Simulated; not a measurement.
# ZrN2 (singlet): PBE, r2SCAN, PBE0, B3LYP, wB97M-V, B2PLYP, RKS PBE0, RPA-PBE over displaced geometries, def2-SVP

How well do these functionals follow the top wave-function level for ZrN2 (singlet) over displaced geometries?

Program: an electronic-structure code, Gaussian basis. Level of theory: def2-SVP, all electrons in the functionals, frozen cores in the correlation of double hybrids and RPA. These are calculated values, not measurements.

Plan: PBE, r2SCAN, PBE0, B3LYP, wB97M-V, B2PLYP, RKS PBE0, RPA-PBE, at charge 0, singlet; displaced geometry v1; displaced geometry v2.

7 further runs of the same task are left out: 1 that didn't finish, 6 set aside as unsound or not needed.

**1. The geometry**

The geometry is a PBE0/def2-TZVP stationary point (not a proven minimum). No spin-orbit coupling is included. Elements past krypton take def2 core potentials.

3 atoms, charge 0, spin multiplicity 1.

Atoms are counted from 1 here; the program's logs count them from 0.

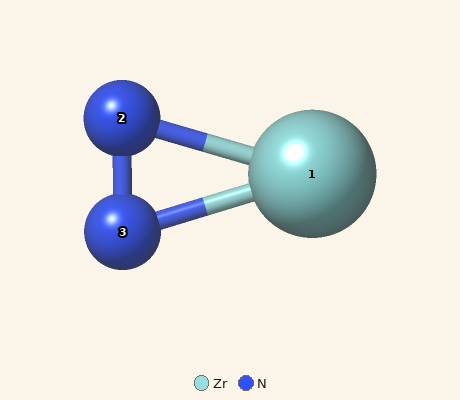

The geometry (zirconium light teal, nitrogen blue); atoms are numbered from 1 in the order of the file.

No dispersion term is added; wB97M-V holds VV10 nonlocal correlation. B3LYP takes the VWN-RPA correlation.

The geometry shown and the zero of energy belong to the point charge 0, singlet. The yardstick, UCCSD(T), and other wave-function levels (R restricted, U unrestricted, valence and pair active spaces) come from earlier runs.

**2. PBE, charge 0, singlet**

Input file in.yaml:

```yaml
crystal:
  periodic: [false, false, false]
  atoms:
    - {symbol: Zr, position_ang: [0.000000, 0.000000, -0.470124]}
    - {symbol: N, position_ang: [0.000000, 0.596463, 1.530933]}
    - {symbol: N, position_ang: [0.000000, -0.596463, 1.530933]}
basis:
  gaussian: {orbitals: def2-SVP}
magnetization: {spin_polarized: true, initial_magnetization: 0}
hamiltonian: {xc: {name: PBE}}
output: {orbitals: {seedname: orbitals}}
```

Launch:

```bash
$ dft run in.yaml --threads 1 --pin off --events-out ev --progress --plain --max-ram 2393MiB
```

Output, cut to the lines that bear on the results:

```text
Functional definition: PBE
  name "PBE"
  cite "Perdew, Burke & Ernzerhof, Phys. Rev. Lett. 77, 3865 (1996) doi:10.1103/PhysRevLett.77.3865"
  parent pbe
[...]
622 factors; their error is unknown
[...]
mean field -4251.99848897 eV, -156.2580623614 hartree, gradient 5.0e-6 eV, S^2 0.970125; 12 other end points of the search recorded, 0 dependent functions left out
reference -4251.99853372 eV, -156.2580640062 hartree; 13, 13 occupied and 46, 46 virtual orbitals, 622 factors
Total energy: -4251.99853372 eV, -156.2580640062 hartree
```

Run time: 24 s. Hardware: 1 thread of Arm Neoverse V2, shared host.

From the report: ⟨S²⟩ of the determinant 0.970 (pure singlet: 0.00). The determinant is far from a pure spin state, so its energy mixes those of several spin states (harmless only where they are near-degenerate, as at dissociation).

**3. PBE, displaced geometry v1**

Input file in.yaml:

```yaml
crystal:
  periodic: [false, false, false]
  atoms:
    - {symbol: Zr, position_ang: [-0.005439, -0.003175, -0.462498]}
    - {symbol: N, position_ang: [-0.006272, 0.577146, 1.527406]}
    - {symbol: N, position_ang: [0.041692, -0.556470, 1.484792]}
basis:
  gaussian: {orbitals: def2-SVP}
magnetization: {spin_polarized: true, initial_magnetization: 0}
hamiltonian: {xc: {name: PBE}}
output: {orbitals: {seedname: orbitals}}
```

Same command.

Output, cut to the lines that bear on the results:

```text
Functional definition: PBE
  name "PBE"
  cite "Perdew, Burke & Ernzerhof, Phys. Rev. Lett. 77, 3865 (1996) doi:10.1103/PhysRevLett.77.3865"
  parent pbe
[...]
622 factors; their error is unknown
[...]
mean field -4251.64287621 eV, -156.2449938337 hartree, gradient 2.0e-5 eV, S^2 0.968819; 5 other end points of the search recorded, 0 dependent functions left out
reference -4251.64292047 eV, -156.2449954601 hartree; 13, 13 occupied and 46, 46 virtual orbitals, 622 factors
Total energy: -4251.64292047 eV, -156.2449954601 hartree
```

It took 19 s on 1 thread of Arm Neoverse V2, shared host.

From the report: ⟨S²⟩ of the determinant 0.969 (pure singlet: 0.00). The determinant is far from a pure spin state, so its energy mixes those of several spin states (harmless only where they are near-degenerate, as at dissociation).

From charge 0, singlet: +34.3 kJ/mol.

**4. PBE, displaced geometry v2**

Input file in.yaml:

```yaml
crystal:
  periodic: [false, false, false]
  atoms:
    - {symbol: Zr, position_ang: [0.029735, 0.001841, -0.471887]}
    - {symbol: N, position_ang: [-0.135139, 0.606678, 1.540763]}
    - {symbol: N, position_ang: [-0.058519, -0.618672, 1.532583]}
basis:
  gaussian: {orbitals: def2-SVP}
magnetization: {spin_polarized: true, initial_magnetization: 0}
hamiltonian: {xc: {name: PBE}}
output: {orbitals: {seedname: orbitals}}
```

Same command.

Output, cut to the lines that bear on the results:

```text
Functional definition: PBE
  name "PBE"
  cite "Perdew, Burke & Ernzerhof, Phys. Rev. Lett. 77, 3865 (1996) doi:10.1103/PhysRevLett.77.3865"
  parent pbe
[...]
622 factors; their error is unknown
[...]
mean field -4252.03931763 eV, -156.2595627871 hartree, gradient 6.0e-6 eV, S^2 0.974740; 9 other end points of the search recorded, 0 dependent functions left out
reference -4252.03936261 eV, -156.2595644401 hartree; 13, 13 occupied and 46, 46 virtual orbitals, 622 factors
Total energy: -4252.03936261 eV, -156.2595644401 hartree
```

Wall time 27 s (1 thread of Arm Neoverse V2, shared host).

From the report: ⟨S²⟩ of the determinant 0.975 (pure singlet: 0.00). The determinant is far from a pure spin state, so its energy mixes those of several spin states (harmless only where they are near-degenerate, as at dissociation).

From charge 0, singlet: -3.9 kJ/mol.

**5. r2SCAN, charge 0, singlet**

Input file in.yaml:

```yaml
crystal:
  periodic: [false, false, false]
  atoms:
    - {symbol: Zr, position_ang: [0.000000, 0.000000, -0.470124]}
    - {symbol: N, position_ang: [0.000000, 0.596463, 1.530933]}
    - {symbol: N, position_ang: [0.000000, -0.596463, 1.530933]}
basis:
  gaussian: {orbitals: def2-SVP}
magnetization: {spin_polarized: true, initial_magnetization: 0}
hamiltonian: {xc: {name: r2SCAN}}
output: {forces: true}
```

The command is unchanged.

Output:

```text
Functional definition: r2SCAN
  name "r2SCAN"
  cite "Furness, Kaplan, Ning, Perdew & Sun, J. Phys. Chem. Lett. 11, 8208 (2020) doi:10.1021/acs.jpclett.0c02405"
  cite "Furness, Kaplan, Ning, Perdew & Sun, J. Phys. Chem. Lett. 11, 9248 (2020) doi:10.1021/acs.jpclett.0c03077"
  parent r2scan
  parameter k0 = 0.174
  parameter k1 = 0.065
  parameter a1 = 4.9479
  exchange = r2scan_x(k0 = k0, k1 = k1, a1 = a1)
  correlation = r2scan_c
622 factors; their error is unknown
mean field evaluation 1: about -4216.0332 eV, gradient 8.0e1 eV
mean field evaluation 2: about -3614.1387 eV, gradient 2.4e2 eV
mean field evaluation 4: about -4251.4164 eV, gradient 1.1e1 eV
mean field evaluation 8: about -4253.0728 eV, gradient 1.1e0 eV
mean field evaluation 16: about -4253.0467 eV, gradient 3.1e-3 eV
mean field evaluation 32: about -4253.7316 eV, gradient 2.3e-3 eV
mean field evaluation 64: about -4252.6911 eV, gradient 7.8e-2 eV
mean field evaluation 96: about -4252.6853 eV, gradient 4.4e-1 eV
mean field evaluation 128: about -4253.3583 eV, gradient 6.5e-1 eV
mean field evaluation 160: about -4253.7316 eV, gradient 2.3e-5 eV
mean field -4253.73161331 eV, -156.3217535062 hartree, gradient 2.3e-5 eV, S^2 1.039467; 9 other end points of the search recorded, 0 dependent functions left out
the calculation of the forces begins
reference -4253.73165090 eV, -156.3217548876 hartree; 13, 13 occupied and 46, 46 virtual orbitals, 622 factors
Total energy: -4253.73165090 eV, -156.3217548876 hartree
Atom 0 at     0.000000     0.000000    -0.470124 Å, force     0.000000     0.000000     0.299481 eV/Å
Atom 1 at     0.000000     0.596463     1.530933 Å, force    -0.000005     1.858928    -0.149741 eV/Å
Atom 2 at     0.000000    -0.596463     1.530933 Å, force     0.000005    -1.858928    -0.149741 eV/Å
Dipole moment:    -0.000000    -0.000000    -0.846169 e Å
```

It took 54 s on 1 thread of Arm Neoverse V2, shared host.

From the report: ⟨S²⟩ of the determinant 1.039 (pure singlet: 0.00). The determinant is far from a pure spin state, so its energy mixes those of several spin states (harmless only where they are near-degenerate, as at dissociation).

**6. r2SCAN, displaced geometry v1**

Input file in.yaml:

```yaml
crystal:
  periodic: [false, false, false]
  atoms:
    - {symbol: Zr, position_ang: [-0.005439, -0.003175, -0.462498]}
    - {symbol: N, position_ang: [-0.006272, 0.577146, 1.527406]}
    - {symbol: N, position_ang: [0.041692, -0.556470, 1.484792]}
basis:
  gaussian: {orbitals: def2-SVP}
magnetization: {spin_polarized: true, initial_magnetization: 0}
hamiltonian: {xc: {name: r2SCAN}}
output: {forces: true}
```

The command is unchanged.

Output:

```text
Functional definition: r2SCAN
  name "r2SCAN"
  cite "Furness, Kaplan, Ning, Perdew & Sun, J. Phys. Chem. Lett. 11, 8208 (2020) doi:10.1021/acs.jpclett.0c02405"
  cite "Furness, Kaplan, Ning, Perdew & Sun, J. Phys. Chem. Lett. 11, 9248 (2020) doi:10.1021/acs.jpclett.0c03077"
  parent r2scan
  parameter k0 = 0.174
  parameter k1 = 0.065
  parameter a1 = 4.9479
  exchange = r2scan_x(k0 = k0, k1 = k1, a1 = a1)
  correlation = r2scan_c
622 factors; their error is unknown
mean field evaluation 1: about -4216.8062 eV, gradient 8.1e1 eV
mean field evaluation 2: about -3630.4460 eV, gradient 2.3e2 eV
mean field evaluation 4: about -4249.4408 eV, gradient 2.0e1 eV
mean field evaluation 8: about -4252.7736 eV, gradient 2.2e0 eV
mean field evaluation 16: about -4252.7659 eV, gradient 1.3e-3 eV
mean field evaluation 32: about -4253.3579 eV, gradient 9.9e-1 eV
mean field evaluation 64: about -4252.6925 eV, gradient 5.3e0 eV
mean field evaluation 96: about -4252.3586 eV, gradient 1.3e0 eV
mean field evaluation 128: about -4253.0255 eV, gradient 4.5e-2 eV
mean field evaluation 160: about -4252.6008 eV, gradient 4.4e-4 eV
mean field evaluation 192: about -4253.3908 eV, gradient 5.1e-1 eV
mean field evaluation 224: about -4251.3642 eV, gradient 1.1e1 eV
mean field evaluation 256: about -4253.2269 eV, gradient 3.9e0 eV
mean field -4253.42975418 eV, -156.3106603877 hartree, gradient 2.0e-5 eV, S^2 1.051745; 21 other end points of the search recorded, 0 dependent functions left out
the calculation of the forces begins
reference -4253.42979193 eV, -156.3106617753 hartree; 13, 13 occupied and 46, 46 virtual orbitals, 622 factors
Total energy: -4253.42979193 eV, -156.3106617753 hartree
Atom 0 at    -0.005439    -0.003175    -0.462498 Å, force    -0.024645     0.213669    -1.286624 eV/Å
Atom 1 at    -0.006272     0.577146     1.527406 Å, force    -0.339291     8.093427     0.565183 eV/Å
Atom 2 at     0.041692    -0.556470     1.484792 Å, force     0.363936    -8.307095     0.721441 eV/Å
Dipole moment:    -0.008435    -0.010945    -0.738662 e Å
```

Run time: 82 s. Hardware: 1 thread of Arm Neoverse V2, shared host.

From the report: ⟨S²⟩ of the determinant 1.052 (pure singlet: 0.00). The determinant is far from a pure spin state, so its energy mixes those of several spin states (harmless only where they are near-degenerate, as at dissociation).

From charge 0, singlet: +29.1 kJ/mol.

**7. r2SCAN, displaced geometry v2**

Input file in.yaml:

```yaml
crystal:
  periodic: [false, false, false]
  atoms:
    - {symbol: Zr, position_ang: [0.029735, 0.001841, -0.471887]}
    - {symbol: N, position_ang: [-0.135139, 0.606678, 1.540763]}
    - {symbol: N, position_ang: [-0.058519, -0.618672, 1.532583]}
basis:
  gaussian: {orbitals: def2-SVP}
magnetization: {spin_polarized: true, initial_magnetization: 0}
hamiltonian: {xc: {name: r2SCAN}}
output: {forces: true}
```

Launched as before.

Output:

```text
Functional definition: r2SCAN
  name "r2SCAN"
  cite "Furness, Kaplan, Ning, Perdew & Sun, J. Phys. Chem. Lett. 11, 8208 (2020) doi:10.1021/acs.jpclett.0c02405"
  cite "Furness, Kaplan, Ning, Perdew & Sun, J. Phys. Chem. Lett. 11, 9248 (2020) doi:10.1021/acs.jpclett.0c03077"
  parent r2scan
  parameter k0 = 0.174
  parameter k1 = 0.065
  parameter a1 = 4.9479
  exchange = r2scan_x(k0 = k0, k1 = k1, a1 = a1)
  correlation = r2scan_c
622 factors; their error is unknown
mean field evaluation 1: about -4215.7808 eV, gradient 8.0e1 eV
mean field evaluation 2: about -3607.5603 eV, gradient 2.4e2 eV
mean field evaluation 4: about -4251.7326 eV, gradient 9.7e0 eV
mean field evaluation 8: about -4253.0028 eV, gradient 3.6e0 eV
mean field evaluation 16: about -4253.0360 eV, gradient 2.2e-2 eV
mean field evaluation 32: about -4253.7403 eV, gradient 3.5e-3 eV
mean field evaluation 64: about -4253.3830 eV, gradient 7.7e-2 eV
mean field evaluation 96: about -4253.3766 eV, gradient 1.0e0 eV
mean field evaluation 128: about -4253.3842 eV, gradient 7.7e-2 eV
mean field evaluation 160: about -4253.3390 eV, gradient 1.7e-3 eV
mean field -4253.74028377 eV, -156.3220721398 hartree, gradient 9.3e-6 eV, S^2 1.033230; 0 other end points of the search recorded, 0 dependent functions left out
the calculation of the forces begins
reference -4253.74032129 eV, -156.3220735185 hartree; 13, 13 occupied and 46, 46 virtual orbitals, 622 factors
Total energy: -4253.74032129 eV, -156.3220735185 hartree
Atom 0 at     0.029735     0.001841    -0.471887 Å, force    -0.065265     0.025461     1.006779 eV/Å
Atom 1 at    -0.135139     0.606678     1.540763 Å, force     0.085802    -0.814313    -0.556915 eV/Å
Atom 2 at    -0.058519    -0.618672     1.532583 Å, force    -0.020538     0.788852    -0.449864 eV/Å
Dipole moment:     0.057239     0.002559    -0.907420 e Å
```

It took 51 s on 1 thread of Arm Neoverse V2, shared host.

From the report: ⟨S²⟩ of the determinant 1.033 (pure singlet: 0.00). The determinant is far from a pure spin state, so its energy mixes those of several spin states (harmless only where they are near-degenerate, as at dissociation).

From charge 0, singlet: -0.8 kJ/mol.

**8. PBE0, charge 0, singlet**

Input file in.yaml:

```yaml
crystal:
  periodic: [false, false, false]
  atoms:
    - {symbol: Zr, position_ang: [0.000000, 0.000000, -0.470124]}
    - {symbol: N, position_ang: [0.000000, 0.596463, 1.530933]}
    - {symbol: N, position_ang: [0.000000, -0.596463, 1.530933]}
basis:
  gaussian: {orbitals: def2-SVP}
magnetization: {spin_polarized: true, initial_magnetization: 0}
hamiltonian: {xc: {name: PBE0}}
output: {forces: true, orbitals: {seedname: orbitals}}
```

Launched as before.

Output:

```text
Functional definition: PBE0
  name "PBE0"
  cite "Adamo & Barone, J. Chem. Phys. 110, 6158 (1999) doi:10.1063/1.478522"
  cite "Perdew, Burke & Ernzerhof, Phys. Rev. Lett. 77, 3865 (1996) doi:10.1103/PhysRevLett.77.3865"
  parent pbe
  parameter a = 0.25
  parameter kappa = 0.804
  parameter beta = 0.06672455060314922
  exchange = (1 - a)*pbe_x(kappa = kappa, mu = beta*pi^2/3) + a*exact_x
  correlation = pbe_c(beta = beta)
614 factors; integrals over basis functions are off by at most 1.2e-3 eV
mean field evaluation 1: about -4215.2671 eV, gradient 7.7e1 eV
mean field evaluation 2: about -3647.4359 eV, gradient 2.3e2 eV
mean field evaluation 4: about -4247.7681 eV, gradient 1.6e1 eV
mean field evaluation 8: about -4249.6018 eV, gradient 6.4e-1 eV
mean field evaluation 16: about -4249.6037 eV, gradient 1.9e-4 eV
mean field evaluation 32: about -4250.9033 eV, gradient 8.2e-2 eV
mean field evaluation 64: about -4250.0856 eV, gradient 8.7e-1 eV
mean field evaluation 96: about -4250.5594 eV, gradient 3.5e0 eV
mean field evaluation 128: about -4250.7190 eV, gradient 1.1e0 eV
mean field evaluation 160: about -4249.9361 eV, gradient 6.9e-1 eV
mean field evaluation 192: about -4250.7957 eV, gradient 1.0e0 eV
mean field -4250.90357681 eV, -156.2178250818 hartree, gradient 1.3e-5 eV, S^2 0.937009; 19 other end points of the search recorded, 0 dependent functions left out
the calculation of the forces begins
reference -4250.90361227 eV, -156.2178263848 hartree; 13, 13 occupied and 46, 46 virtual orbitals, 614 factors
Total energy: -4250.90361227 eV, -156.2178263848 hartree
Atom 0 at     0.000000     0.000000    -0.470124 Å, force    -0.000000    -0.000000     0.511112 eV/Å
Atom 1 at     0.000000     0.596463     1.530933 Å, force    -0.000001     1.048868    -0.255556 eV/Å
Atom 2 at     0.000000    -0.596463     1.530933 Å, force     0.000001    -1.048868    -0.255556 eV/Å
Dipole moment:    -0.000000    -0.000000    -0.852489 e Å
```

Wall time 34 s (1 thread of Arm Neoverse V2, shared host).

From the report: ⟨S²⟩ of the determinant 0.937 (pure singlet: 0.00). The determinant is far from a pure spin state, so its energy mixes those of several spin states (harmless only where they are near-degenerate, as at dissociation).

**9. PBE0, displaced geometry v1**

Input file in.yaml:

```yaml
crystal:
  periodic: [false, false, false]
  atoms:
    - {symbol: Zr, position_ang: [-0.005439, -0.003175, -0.462498]}
    - {symbol: N, position_ang: [-0.006272, 0.577146, 1.527406]}
    - {symbol: N, position_ang: [0.041692, -0.556470, 1.484792]}
basis:
  gaussian: {orbitals: def2-SVP}
magnetization: {spin_polarized: true, initial_magnetization: 0}
hamiltonian: {xc: {name: PBE0}}
output: {forces: true, orbitals: {seedname: orbitals}}
```

Same command.

Output:

```text
Functional definition: PBE0
  name "PBE0"
  cite "Adamo & Barone, J. Chem. Phys. 110, 6158 (1999) doi:10.1063/1.478522"
  cite "Perdew, Burke & Ernzerhof, Phys. Rev. Lett. 77, 3865 (1996) doi:10.1103/PhysRevLett.77.3865"
  parent pbe
  parameter a = 0.25
  parameter kappa = 0.804
  parameter beta = 0.06672455060314922
  exchange = (1 - a)*pbe_x(kappa = kappa, mu = beta*pi^2/3) + a*exact_x
  correlation = pbe_c(beta = beta)
614 factors; integrals over basis functions are off by at most 1.5e-3 eV
mean field evaluation 1: about -4216.1509 eV, gradient 7.8e1 eV
mean field evaluation 2: about -3661.9687 eV, gradient 2.3e2 eV
mean field evaluation 4: about -4246.9707 eV, gradient 1.9e1 eV
mean field evaluation 8: about -4249.2396 eV, gradient 3.3e-1 eV
mean field evaluation 16: about -4249.3674 eV, gradient 3.2e-2 eV
mean field evaluation 32: about -4250.5560 eV, gradient 2.7e0 eV
mean field evaluation 64: about -4250.2759 eV, gradient 2.4e-3 eV
mean field evaluation 96: about -4250.3678 eV, gradient 1.6e-1 eV
mean field evaluation 128: about -4250.3005 eV, gradient 4.4e-1 eV
mean field evaluation 160: about -4249.9424 eV, gradient 1.2e0 eV
mean field -4250.65374855 eV, -156.2086440628 hartree, gradient 1.4e-5 eV, S^2 0.934509; 14 other end points of the search recorded, 0 dependent functions left out
the calculation of the forces begins
reference -4250.65378348 eV, -156.2086453464 hartree; 13, 13 occupied and 46, 46 virtual orbitals, 614 factors
Total energy: -4250.65378348 eV, -156.2086453464 hartree
Atom 0 at    -0.005439    -0.003175    -0.462498 Å, force    -0.022115     0.215975    -1.068590 eV/Å
Atom 1 at    -0.006272     0.577146     1.527406 Å, force    -0.308349     7.330627     0.426130 eV/Å
Atom 2 at     0.041692    -0.556470     1.484792 Å, force     0.330464    -7.546602     0.642460 eV/Å
Dipole moment:    -0.008319    -0.015584    -0.745491 e Å
```

Run time: 32 s. Hardware: 1 thread of Arm Neoverse V2, shared host.

From the report: ⟨S²⟩ of the determinant 0.935 (pure singlet: 0.00). The determinant is far from a pure spin state, so its energy mixes those of several spin states (harmless only where they are near-degenerate, as at dissociation).

From charge 0, singlet: +24.1 kJ/mol.

(Continued in part 2 of 3.)
